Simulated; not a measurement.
# Atomic motion in the optical modes of Al₂Pt

Al₂Pt in the cubic space group Fm3̄m, a = 5.896 Å. Drawn are two of the zone-centre modes. The arrows give direction and relative size of each atom's displacement. Modes computed with PBEsol by linear response (a plane-wave cutoff of 420 eV and 12 × 12 × 12 k-points), at the computed lattice constants.

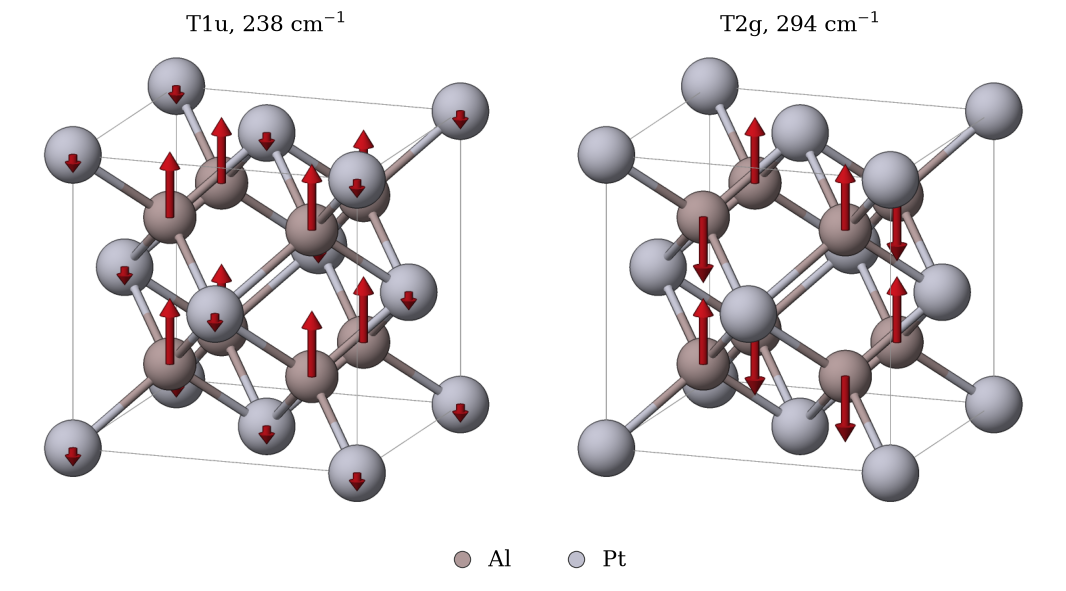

- The T1u mode at 238 cm⁻¹ is threefold, so the motion can also point elsewhere; in it Al has 78 % of the kinetic energy.
- The T2g mode at 294 cm⁻¹ is threefold, so the motion can also point elsewhere; in it only Al atoms move.

Run time: 8.9 s on 4 threads of Arm Neoverse V2, shared host (DFPT phonons, PBEsol, Al2Pt, 3 atoms, k-mesh 12×12×12, cutoff 420 eV).
